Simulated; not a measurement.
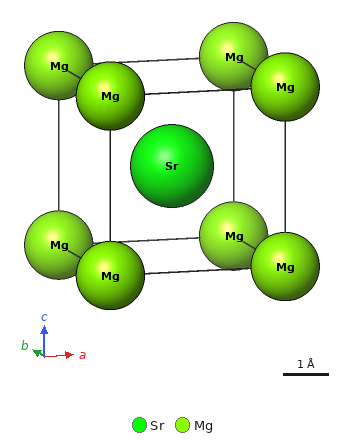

The input geometry (spheres-only view of the cell of the calculation, seen slightly off an axis). An atom can appear more than once, as a periodic image.

# SrMg: elastic-constant calculation

SrMg (Pm-3m, 2 atoms in the cell), computed with DFT, LDA, PAW with the program's default frozen-core files, scalar-relativistic; elastic constants from stresses of strained cells, no spin polarisation.

The structure derives from an entry of the Crystallography Open Database. It belongs to a series of runs on one base structure; here: ions clamped, PAW files.

The input:
```yaml
crystal:
  lattice:
    - [4.05984732373, 0.0, 0.0]
    - [0.0, 4.05984732373, 0.0]
    - [0.0, 0.0, 4.05984732373]
  atoms:
    - { symbol: Sr, position: [0.5, 0.5, 0.5] }
    - { symbol: Mg, position: [0.0, 0.0, 0.0] }
kpoints:
  mp_grid: { grid: [12, 12, 12] }
scf:
  occupations: { method: fermi_dirac, width: 0.08 }
hamiltonian:
  xc: lda
  pseudopotentials: { kind: paw }
elastic:
  mode: clamped_ion
  stencil: two_point
  amplitude: 0.005
```

Run on 1 thread of Arm Neoverse V2, 24 GiB of memory available, shared host.

Command:
```bash
dft run input.yaml --threads 1 --pin off --max-ram 2560MiB --backend cpu --events-out ev --progress --plain --runs-dir out
```

The program's output:
```
Engine: dft, aarch64-unknown-linux-gnu
Pseudopotentials: kind: paw
Pseudopotential: Sr, paw, valence charge 10, recommended cutoff 420 eV (normal), Sr.paw
Pseudopotential: Mg, paw, valence charge 10, recommended cutoff 420 eV (normal), Mg.paw
Functional definition: SPW92
  exchange = slater_x
  correlation = pw_c
Crystal: 2 atoms, lattice volume = 66.916 Å³
Basis set: ecut = 420 eV, 1357 PW (Γ)
Bands: 14, of which v1, the nominal top of the filled ones, is band 10 counted from 1 (9 counted from 0)
Symmetry: 48 space group operations
Space group: Pm-3m (ITA 221), of the structure as read, at distance tolerance 4.1e-5 Å
k-points: 84 of 1728
Non-local potential: Sr, projectors of the file, l = 0: 3, l = 1: 2, l = 2: 2
Non-local potential: Mg, projectors of the file, l = 0: 3, l = 1: 2, l = 2: 1
PAW form: soft (Blöchl's): semilocal exchange-correlation on the pseudo side does not see the compensation charge
PAW frozen core: Sr, regenerated for the run's functional, and the local potential with it (the file was generated under x = pbe(κ = 0.804, μ = 0.2195149727645171), c = pbe(β = 0.06672455060314922))
PAW frozen core: Mg, regenerated for the run's functional, and the local potential with it (the file was generated under x = pbe(κ = 0.804, μ = 0.2195149727645171), c = pbe(β = 0.06672455060314922))
PAW one-centre angular grid: Sr, 110 points (default); XC on 64 Gauss nodes
PAW one-centre angular grid: Mg, 110 points (default); XC on 64 Gauss nodes
Initial density: superposition of atomic densities (neutral atoms: chi_scale 0, normalization atom), corrected by the library's trained network
Initial wavefunctions: pseudopotential atomic-orbital guess
Functional: x = slater, c = lda
SCF iter   1: F=—  HF=-5346.093932 eV  |F-HF|=—  |Δ(HF+E_count)|=         —  Δρ=4.59e-3  dr2=4.43e-3  ethr=1.77e-3  ⟨swp⟩=6.9  Hψ=7572  notcnv=0
preconditioner: auto → Kerker (q_TF=auto, 2.231 Å⁻¹)  [metal: Δε(μ)=0.029 eV  Ē_g=3.955 eV  σ=0.080 eV  W_gap=0.09  n_scr=18 (ndim 8)  ℏωp=9.1 eV  f_vac=0.000  D(μ)=1.79/eV (n_scr^D=18)]
SCF iter   2: F=—  HF=-5346.090153 eV  |F-HF|=—  |Δ(HF+E_count)|=   3.78e-3  Δρ=2.03e-3  dr2=9.83e-4  ethr=2.22e-5  ⟨swp⟩=2.0  Hψ=2616  notcnv=0
SCF iter   3: F=—  HF=-5346.089976 eV  |F-HF|=—  |Δ(HF+E_count)|=   1.77e-4  Δρ=4.60e-4  dr2=9.27e-5  ethr=4.91e-6  ⟨swp⟩=2.5  Hψ=1898  notcnv=0
SCF iter   4: F=—  HF=-5346.090006 eV  |F-HF|=—  |Δ(HF+E_count)|=   3.09e-5  Δρ=9.62e-5  dr2=5.17e-6  ethr=4.63e-7  ⟨swp⟩=2.3  Hψ=2032  notcnv=0
SCF iter   5: F=—  HF=-5346.090007 eV  |F-HF|=—  |Δ(HF+E_count)|=   7.02e-7  Δρ=2.74e-5  dr2=7.87e-7  ethr=2.59e-8  ⟨swp⟩=2.0  Hψ=1609  notcnv=0
SCF iter   6: F=—  HF=-5346.090003 eV  |F-HF|=—  |Δ(HF+E_count)|=   4.28e-6  Δρ=8.14e-6  dr2=4.22e-8  ethr=3.93e-9  ⟨swp⟩=2.1  Hψ=1993  notcnv=0
SCF iter   7: F=—  HF=-5346.090003 eV  |F-HF|=—  |Δ(HF+E_count)|=   1.95e-8  Δρ=1.16e-6  dr2=7.24e-10  ethr=2.11e-10  ⟨swp⟩=2.0  Hψ=2055  notcnv=0
SCF iter   8: F=—  HF=-5346.090003 eV  |F-HF|=—  |Δ(HF+E_count)|=  1.20e-10  Δρ=2.83e-7  dr2=3.23e-11  ethr=3.62e-12  ⟨swp⟩=2.0  Hψ=1686  notcnv=0
SCF iter   9: F=—  HF=-5346.090003 eV  |F-HF|=—  |Δ(HF+E_count)|=  1.09e-11  Δρ=3.60e-8  dr2=1.56e-12  ethr=1.62e-13 (applied; sched 1.00e-12)  ⟨swp⟩=2.0  Hψ=2042  notcnv=0
SCF iter  10: F=-5346.090003 eV  HF=-5346.090003 eV  |F-HF|=9.09e-13  |Δ(HF+E_count)|=  9.09e-13  Δρ=6.95e-9  dr2=3.96e-14  ethr=1.00e-12  ⟨swp⟩=4.1  Hψ=4773  notcnv=0
SCF 1 converged in 10 iterations: F = -5346.090003 eV  dr2 = 3.96e-14
  greatest PAW one-centre occupation: 1.000 electrons in one spin orbital (limit 2), on the Mg atom at site 1 (counted from 0), in its partial waves of l = 1
Crystal: 2 atoms, lattice volume = 66.581 Å³
Basis set: ecut = 420 eV, 1325 PW (Γ)
Symmetry: 16 space group operations
k-points: 196 of 1728
Initial density: handed on by an earlier stage of this run
Initial wavefunctions: those handed on with the density
iter 1 solved again at ethr=4.22e-7 eV; its pass at ethr=3.10e-3 eV (dr2=8.45e-5 eV) is discarded
SCF iter   1: F=—  HF=-5346.089831 eV  |F-HF|=—  |Δ(HF+E_count)|=         —  Δρ=1.21e-4  dr2=1.77e-5  ethr=4.22e-7  ⟨swp⟩=3.3  Hψ=19632  notcnv=0
preconditioner: auto → Kerker (q_TF=auto, 2.233 Å⁻¹)  [metal: Δε(μ)=0.023 eV  Ē_g=3.968 eV  σ=0.080 eV  W_gap=0.07  n_scr=18 (ndim 8)  ℏωp=9.1 eV  f_vac=0.000  D(μ)=1.78/eV (n_scr^D=18)]
SCF iter   2: F=—  HF=-5346.089827 eV  |F-HF|=—  |Δ(HF+E_count)|=   3.68e-6  Δρ=7.73e-5  dr2=8.04e-6  ethr=8.86e-8  ⟨swp⟩=1.0  Hψ=2756  notcnv=0
SCF iter   3: F=—  HF=-5346.089827 eV  |F-HF|=—  |Δ(HF+E_count)|=   1.06e-7  Δρ=1.22e-5  dr2=1.50e-7  ethr=4.02e-8  ⟨swp⟩=2.0  Hψ=3242  notcnv=0
SCF iter   4: F=—  HF=-5346.089826 eV  |F-HF|=—  |Δ(HF+E_count)|=   1.21e-6  Δρ=5.49e-6  dr2=2.44e-8  ethr=7.48e-10  ⟨swp⟩=2.0  Hψ=4737  notcnv=0
SCF iter   5: F=—  HF=-5346.089826 eV  |F-HF|=—  |Δ(HF+E_count)|=   5.73e-9  Δρ=1.24e-6  dr2=7.10e-10  ethr=1.22e-10  ⟨swp⟩=2.7  Hψ=4230  notcnv=0
SCF iter   6: F=—  HF=-5346.089826 eV  |F-HF|=—  |Δ(HF+E_count)|=  2.08e-10  Δρ=1.95e-7  dr2=4.66e-11  ethr=3.55e-12  ⟨swp⟩=2.1  Hψ=4425  notcnv=0
SCF iter   7: F=—  HF=-5346.089826 eV  |F-HF|=—  |Δ(HF+E_count)|=  8.19e-12  Δρ=5.99e-8  dr2=3.39e-12  ethr=2.33e-13 (applied; sched 1.00e-12)  ⟨swp⟩=2.0  Hψ=3385  notcnv=0
SCF iter   8: F=—  HF=-5346.089826 eV  |F-HF|=—  |Δ(HF+E_count)|=  9.09e-13  Δρ=1.37e-8  dr2=1.27e-13  ethr=1.70e-14 (applied; sched 1.00e-12)  ⟨swp⟩=2.8  Hψ=4745  notcnv=0
SCF iter   9: F=-5346.089826 eV  HF=-5346.089826 eV  |F-HF|=9.09e-13  |Δ(HF+E_count)|=  1.82e-12  Δρ=2.45e-9  dr2=5.09e-15  ethr=1.00e-12  ⟨swp⟩=4.6  Hψ=9018  notcnv=0
SCF 2 converged in 9 iterations: F = -5346.089826 eV  dr2 = 5.09e-15
Crystal: 2 atoms, lattice volume = 67.250 Å³
iter 1 solved again at ethr=5.13e-11 eV; its pass at ethr=3.10e-3 eV (dr2=1.03e-8 eV) is discarded
SCF iter   1: F=—  HF=-5346.089880 eV  |F-HF|=—  |Δ(HF+E_count)|=         —  Δρ=1.95e-5  dr2=9.54e-9  ethr=5.13e-11  ⟨swp⟩=3.4  Hψ=19723  notcnv=0
preconditioner: auto → Kerker (q_TF=auto, 2.229 Å⁻¹)  [metal: Δε(μ)=0.003 eV  Ē_g=3.950 eV  σ=0.080 eV  W_gap=0.01  n_scr=18 (ndim 8)  ℏωp=9.1 eV  f_vac=0.000  D(μ)=1.80/eV (n_scr^D=18)]
SCF iter   2: F=—  HF=-5346.089880 eV  |F-HF|=—  |Δ(HF+E_count)|=   2.34e-7  Δρ=9.88e-6  dr2=3.14e-9  ethr=4.77e-11  ⟨swp⟩=1.0  Hψ=2744  notcnv=0
SCF iter   3: F=—  HF=-5346.089880 eV  |F-HF|=—  |Δ(HF+E_count)|=   8.02e-8  Δρ=5.12e-7  dr2=8.82e-11  ethr=1.57e-11  ⟨swp⟩=2.3  Hψ=3478  notcnv=0
SCF iter   4: F=—  HF=-5346.089880 eV  |F-HF|=—  |Δ(HF+E_count)|=  1.36e-10  Δρ=3.82e-8  dr2=7.84e-13  ethr=4.41e-13 (applied; sched 1.00e-12)  ⟨swp⟩=2.1  Hψ=3288  notcnv=0
SCF iter   5: F=-5346.089880 eV  HF=-5346.089880 eV  |F-HF|=9.09e-13  |Δ(HF+E_count)|=  9.09e-13  Δρ=1.09e-8  dr2=9.26e-14  ethr=1.00e-12  ⟨swp⟩=5.5  Hψ=10732  notcnv=0
SCF 3 converged in 5 iterations: F = -5346.089880 eV  dr2 = 9.26e-14
Crystal: 2 atoms, lattice volume = 66.915 Å³
Basis set: ecut = 420 eV, 1333 PW (Γ)
Symmetry: 8 space group operations
k-points: 301 of 1728
iter 1 solved again at ethr=2.52e-7 eV; its pass at ethr=3.10e-3 eV (dr2=5.04e-5 eV) is discarded
SCF iter   1: F=—  HF=-5346.089888 eV  |F-HF|=—  |Δ(HF+E_count)|=         —  Δρ=5.61e-5  dr2=1.99e-6  ethr=2.52e-7  ⟨swp⟩=3.1  Hψ=29755  notcnv=0
preconditioner: auto → Kerker (q_TF=auto, 2.231 Å⁻¹)  [metal: Δε(μ)=0.010 eV  Ē_g=3.957 eV  σ=0.080 eV  W_gap=0.03  n_scr=18 (ndim 8)  ℏωp=9.1 eV  f_vac=0.000  D(μ)=1.79/eV (n_scr^D=18)]
SCF iter   2: F=—  HF=-5346.089887 eV  |F-HF|=—  |Δ(HF+E_count)|=   9.01e-7  Δρ=3.76e-5  dr2=9.42e-7  ethr=9.95e-9  ⟨swp⟩=2.0  Hψ=5144  notcnv=0
SCF iter   3: F=—  HF=-5346.089887 eV  |F-HF|=—  |Δ(HF+E_count)|=   8.68e-9  Δρ=5.45e-6  dr2=9.55e-9  ethr=4.71e-9  ⟨swp⟩=1.1  Hψ=4273  notcnv=0
SCF iter   4: F=—  HF=-5346.089887 eV  |F-HF|=—  |Δ(HF+E_count)|=   3.99e-9  Δρ=1.73e-6  dr2=1.75e-9  ethr=4.77e-11  ⟨swp⟩=2.2  Hψ=7571  notcnv=0
SCF iter   5: F=—  HF=-5346.089887 eV  |F-HF|=—  |Δ(HF+E_count)|=  1.28e-10  Δρ=4.65e-7  dr2=5.32e-11  ethr=8.73e-12  ⟨swp⟩=2.8  Hψ=7415  notcnv=0
SCF iter   6: F=—  HF=-5346.089887 eV  |F-HF|=—  |Δ(HF+E_count)|=  9.09e-13  Δρ=1.70e-7  dr2=6.23e-12  ethr=2.66e-13 (applied; sched 1.00e-12)  ⟨swp⟩=2.0  Hψ=5747  notcnv=0
SCF iter   7: F=—  HF=-5346.089887 eV  |F-HF|=—  |Δ(HF+E_count)|=    0.00e0  Δρ=2.65e-8  dr2=4.50e-13  ethr=3.11e-14 (applied; sched 1.00e-12)  ⟨swp⟩=2.0  Hψ=7199  notcnv=0
SCF iter   8: F=-5346.089887 eV  HF=-5346.089887 eV  |F-HF|=1.82e-12  |Δ(HF+E_count)|=  1.82e-12  Δρ=5.34e-9  dr2=1.87e-14  ethr=1.00e-12  ⟨swp⟩=5.0  Hψ=15309  notcnv=0
SCF 4 converged in 8 iterations: F = -5346.089887 eV  dr2 = 1.87e-14
iter 1 solved again at ethr=1.95e-11 eV; its pass at ethr=3.10e-3 eV (dr2=3.89e-9 eV) is discarded
SCF iter   1: F=—  HF=-5346.089887 eV  |F-HF|=—  |Δ(HF+E_count)|=         —  Δρ=1.02e-5  dr2=4.04e-9  ethr=1.95e-11  ⟨swp⟩=3.2  Hψ=30102  notcnv=0
SCF iter   2: F=—  HF=-5346.089887 eV  |F-HF|=—  |Δ(HF+E_count)|=   6.44e-8  Δρ=5.18e-6  dr2=1.65e-9  ethr=1.95e-11  ⟨swp⟩=1.0  Hψ=4214  notcnv=0
SCF iter   3: F=—  HF=-5346.089887 eV  |F-HF|=—  |Δ(HF+E_count)|=   2.16e-8  Δρ=5.80e-7  dr2=7.62e-11  ethr=8.26e-12  ⟨swp⟩=1.9  Hψ=4773  notcnv=0
SCF iter   4: F=—  HF=-5346.089887 eV  |F-HF|=—  |Δ(HF+E_count)|=  2.36e-10  Δρ=4.17e-8  dr2=4.69e-13  ethr=3.81e-13 (applied; sched 1.00e-12)  ⟨swp⟩=2.0  Hψ=5076  notcnv=0
SCF iter   5: F=—  HF=-5346.089887 eV  |F-HF|=—  |Δ(HF+E_count)|=  9.09e-13  Δρ=1.64e-8  dr2=1.75e-13  ethr=1.00e-12  ⟨swp⟩=5.4  Hψ=16664  notcnv=0
SCF iter   6: F=-5346.089887 eV  HF=-5346.089887 eV  |F-HF|=1.82e-12  |Δ(HF+E_count)|=  9.09e-13  Δρ=4.64e-9  dr2=2.44e-14  ethr=1.00e-12  ⟨swp⟩=4.8  Hψ=13764  notcnv=0
SCF 5 converged in 6 iterations: F = -5346.089887 eV  dr2 = 2.44e-14
SCF converged after 10 iterations
Free energy (F): -5346.090003 eV
Harris-Foulkes:  -5346.090003 eV  (|F-HF|=9.09e-13)
Internal energy: -5346.053218 eV  (E = F + TS)
E sigma→0 (E₀):  -5346.071611 eV
Entropy (-TS):   -0.036785 eV (-18.392 meV/atom)
Fermi energy:    5.919882 eV
--- Per-component energies (eV) ---
  E_band       = -473.089210
  E_kinetic    = 319.222565
  E_local      = -2396.274184  (includes V_loc(G=0)·N_el)
  E_nonlocal   = 303.556345
  E_hartree    = 784.900197
  E_xc         = -198.406807
  E_vxc        = -196.677116  (∫ρ·V_xc dr)
  E_paw        = -2868.716586  (= ΣΔE_a)
  E_vpaw       = -72.717219  (= ΣTr[D̂ρ^β])
  E_aug_tail   = 0.000002  (compensation charges beyond the density's cutoff)
  E_ewald      = -1290.779365
  E_core_change = 0.444615  (= ΣΔE_core)
  E_smearing   = -0.036785  (= −TS)
  E_closure    = -0.000000  (closes the sum)
  Σ components = -5346.090003   (vs F -5346.090003, Δ=0.00e0)
--- Forces (eV/Å), atoms counted from 1 ---
  atom   1  Sr     0.00000000     0.00000000     0.00000000
  atom   2  Mg    -0.00000000     0.00000000    -0.00000000
  max |Σ_I F_I| component: 1.56e-29 eV/Å
--- Stress (GPa, compression-positive) ---
        0.012294      -0.000000       0.000000
        0.000000       0.012294       0.000000
       -0.000000       0.000000       0.012294
  P = ⅓ Tr σ = 0.0123 GPa (0.123 kbar)
--- Band table (eV; the first three rows and the last of 84) ---
  k-point 0: bands = ["-69.3139", "-36.7418", "-36.7418", "-36.7418", "-29.7778", "-11.7578", "-11.7578", "-11.7578", "0.9322", "6.6782", "6.6782", "9.8699", "9.8699", "9.8699"]
  k-point 1: bands = ["-69.3139", "-36.7419", "-36.7418", "-36.7418", "-29.7771", "-11.7717", "-11.7566", "-11.7566", "1.0104", "6.6050", "6.7222", "9.5862", "9.5862", "9.7131"]
  k-point 2: bands = ["-69.3139", "-36.7421", "-36.7418", "-36.7418", "-29.7753", "-11.8095", "-11.7533", "-11.7533", "1.2409", "6.3098", "6.8500", "9.1399", "9.1399", "9.5743"]
  k-point 83: bands = ["-69.3138", "-36.7425", "-36.7425", "-36.7425", "-29.7479", "-11.9034", "-11.9034", "-11.9034", "5.2883", "5.2883", "5.2883", "6.6373", "9.3173", "9.3173"]
--- Elastic constants: 2 strain directions × 2 members + reference (group order 48) ---
  dense FFT box of the reference and of every strained cell: 30×30×30
  strains applied: 11, 23; error gains: componentwise 1.00 (the most a stress slope's error grows in a printed constant), spectral 1.73 (1 for all six strains in a standard setting)
  C = ∂σ_k/∂η_j (tension-positive GPa; Voigt order 11 22 33 23 13 12):
        28.660     19.969     19.969     -0.000     -0.000     -0.000
        19.969     28.660     19.969     -0.000     -0.000     -0.000
        19.969     19.969     28.660     -0.000     -0.000     -0.000
         0.000      0.000     -0.000     22.159      0.000      0.000
         0.000      0.000     -0.000      0.000     22.159      0.000
         0.000     -0.000     -0.000      0.000      0.000     22.159
  reference stress σ⁰ (GPa):     -0.012     -0.012     -0.012     -0.000      0.000      0.000
  C* (energy form; C + prestress term) asymmetry max|C*_kj − C*_jk| = 3.553e-15 GPa — a small one proves nothing (zero by symmetry where the batch's group is 432, −43m or m−3m); a large one is finite-difference/SCF noise where every solve meets its electron count
  moduli (Voigt/Reuss/Hill, GPa): K = 22.87/22.87/22.87   G = 15.03/8.39/11.71   E = 30.02   ν = 0.281
  mechanically stable: yes (min eigenvalue of sym C = 8.69 GPa)
  strain η (Voigt 11):  stress-route row diagonal C_11 = 28.66 GPa, energy-path curvature d²(F+E_count+ΔE)/dδ²/Ω₀ = 28.65 GPa
         δ    σ_11 (GPa)             F (eV)   n_scf  n_hpsi   n_pw
    -5.000e-3      -0.1576       -5346.0898262       9   59310   1332
     5.000e-3       0.1290       -5346.0898805       5   43101   1357
  strain η (Voigt 23):  stress-route row diagonal C_44 = 22.16 GPa, energy-path curvature d²(F+E_count+ΔE)/dδ²/Ω₀ = 22.16 GPa
         δ    σ_23 (GPa)             F (eV)   n_scf  n_hpsi   n_pw
    -5.000e-3      -0.1108       -5346.0898871       8   87237   1337
     5.000e-3       0.1108       -5346.0898871       6   79407   1337
```

Key numbers:

```tsv
quantity	value
outcome	converged
space group (tolerance 0.01 Å)	Pm-3m (221)
electrons treated	20
free energy	−5346.0900 eV
Fermi energy	5.920 eV
pressure	0.01 GPa
largest force (length of the vector)	under 0.001 eV/Å
wall time	57 s
peak memory	0.51 GiB
```
